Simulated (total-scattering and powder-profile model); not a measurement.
# Small-angle scattering by a nanoparticle of Eu₃As₄

A sphere 1.2 nm across, with 37 atoms, was cut from crystalline Eu₃As₄, and its scattering of X-rays was summed over all pairs of atoms. It lies in vacuum.

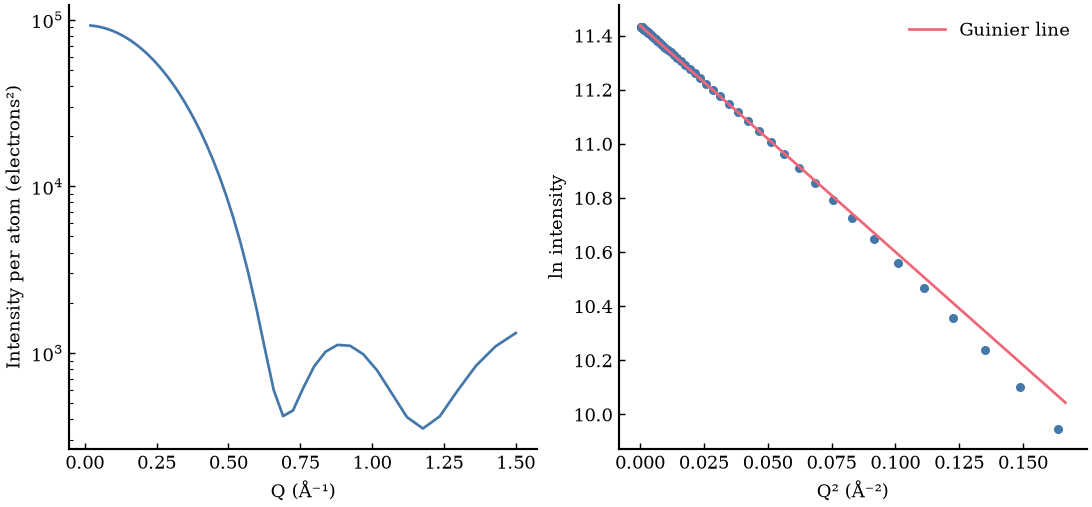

At small Q the intensity follows exp(−Q²R_g²/3). The slope of ln I against Q² is −8.4 Å², so R_g = √(3 × 8.4) = 5.0 Å; the atoms' positions give 4.9 Å. For a smooth sphere R_g = √(3/5) R, 4.6 Å for the radius of 6 Å. The first minimum, at 0.70 Å⁻¹, tells the size too: a sphere has it where QR = 4.49, so R = 6.4 Å. The structure is taken as given: this run doesn't tell whether it is the form that the compound takes at room conditions.

Values given without a source come from calculations.

Measured cost of a run of the study that this comes from (pymatgen, X-ray powder pattern, Eu3As4): 1 s on 1 thread of Intel Xeon 6975P-C (Granite Rapids), shared host.
